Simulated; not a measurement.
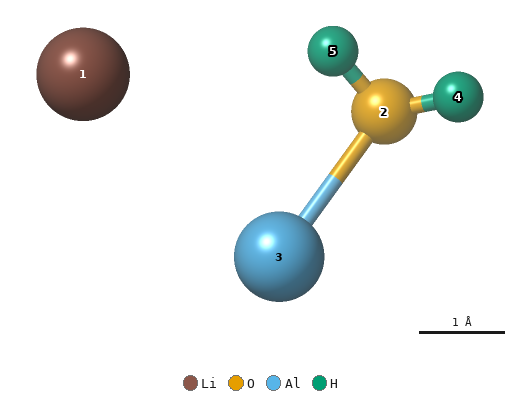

Fig. 1: The input geometry (ball-and-stick view, seen on its broad side; atoms are numbered from 1 in the order of the input). Sticks mark near contacts. Bond lengths as drawn: Al–O 2.18 Å and H–O 0.96 to 0.97 Å.

Single-point calculation of AlLiH₂O

AlLiH₂O, computed with RHF-CCSD(T), frozen core/def2-TZVPP.

The geometry comes from this level: PBE0-D4/def2-TZVP.

## Input
```yaml
crystal:
  periodic: [false, false, false]
  atoms:
    - {symbol: Li, position_ang: [-1.078953, 0.477883, 2.776875]}
    - {symbol: O, position_ang: [0.125982, 0.142799, -0.676173]}
    - {symbol: Al, position_ang: [-1.172622, -1.377226, 0.199426]}
    - {symbol: H, position_ang: [0.930565, -0.048688, -1.172524]}
    - {symbol: H, position_ang: [0.351814, 0.636073, 0.129550]}
basis:
  gaussian: {orbitals: def2-TZVPP}
correlation: {method: ccsd_t}
```

Hardware: 2 threads of Arm Neoverse V2, 23 GiB of memory available, shared host.

Command:
```bash
dft run in.yaml --threads 2 --pin off --events-out ev --progress --plain --max-ram 4352MiB
```

## Output
```
Functional definition: HF
  name "HF"
  cite "Fock, Z. Phys. 61, 126 (1930) doi:10.1007/BF01340294"
  parent pbe
  exchange = exact_x
  correlation = 0
765 factors; integrals over basis functions are off by at most 1.0e-3 eV
mean field evaluation 1: about -8851.8229 eV, gradient 3.0e1 eV
mean field evaluation 2: about -8851.8248 eV, gradient 3.0e1 eV
mean field evaluation 4: about -8853.7814 eV, gradient 2.4e0 eV
mean field evaluation 8: about -8853.8415 eV, gradient 3.0e-1 eV
mean field evaluation 16: about -8853.8440 eV, gradient 2.2e-6 eV
mean field evaluation 32: about -8853.8336 eV, gradient 6.0e-1 eV
mean field evaluation 64: about -8851.3884 eV, gradient 3.2e-2 eV
mean field evaluation 96: about -8850.5653 eV, gradient 2.0e1 eV
mean field evaluation 128: about -8851.3884 eV, gradient 4.0e-3 eV
mean field -8853.84395524 eV, -325.3727640042 hartree, gradient 2.2e-6 eV, S^2 0.000000; 3 other end points of the search recorded, 0 dependent functions left out; unrestricted orbitals would lower it
determinant -8853.84395524 eV, -325.3727640042 hartree, with singles and doubles -8864.57736195 eV, -325.7672094255 hartree
determinant -8851.38841651 eV, -325.2825246203 hartree, with singles and doubles -8862.16819376 eV, -325.6786741273 hartree
6 core orbitals not correlated: weight in the atoms' cores, before any rotation towards them, 1.000 or more for the frozen orbitals, at most 0.000 for the correlated occupied ones
reference -8853.84395524 eV, -325.3727640042 hartree; 7, 7 occupied and 107, 107 virtual orbitals, 765 factors
second order -9.85333276 eV of doubles, -0.00000000 eV of singles
cycle   1  -10.59450500 eV  change   -5.8e-1 eV  update   3.1e-2
cycle   2  -10.61729968 eV  change   -2.3e-2 eV  update   8.6e-3
cycle   3  -10.61915917 eV  change   -1.9e-3 eV  update   3.5e-3
cycle   4  -10.62027871 eV  change   -1.1e-3 eV  update   1.5e-3
cycle   5  -10.62076700 eV  change   -4.9e-4 eV  update   6.9e-4
cycle   6  -10.62086217 eV  change   -9.5e-5 eV  update   3.5e-4
cycle   7  -10.62099320 eV  change   -1.3e-4 eV  update   1.8e-4
cycle   8  -10.62103643 eV  change   -4.3e-5 eV  update   9.9e-5
cycle   9  -10.62101841 eV  change    1.8e-5 eV  update   6.3e-5
cycle  10  -10.62099745 eV  change    2.1e-5 eV  update   4.1e-5
cycle  11  -10.62099787 eV  change   -4.2e-7 eV  update   2.6e-5
cycle  12  -10.62099875 eV  change   -8.8e-7 eV  update   1.2e-5
```

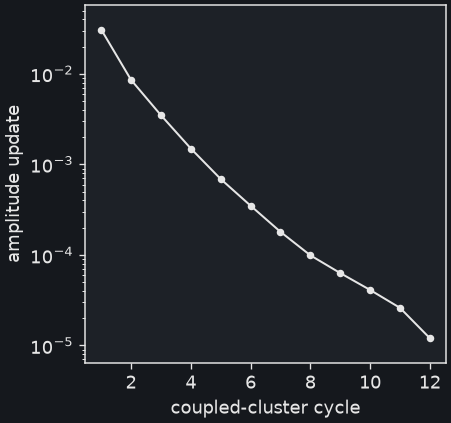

Fig. 2: Convergence of the coupled-cluster equations: amplitude update against the coupled-cluster cycle. The residual falls at every step.

```
perturbative correction -0.36436083 eV, -0.0133900134 hartree
Total energy: -8864.82931482 eV, -325.7764685224 hartree
```

## Results in brief

- outcome: converged
- total energy: −8864.8293 eV
- mean-field energy: −8853.8440 eV
- CCSD correlation: −10.6210 eV
- (T) correction: −0.3644 eV
- T1 diagnostic: 0.015
- SCF solution under orbital rotations: stable within restricted orbitals
- wall time: 4.8 s (CPU time 9.2 s)
- peak memory: 0.51 GiB
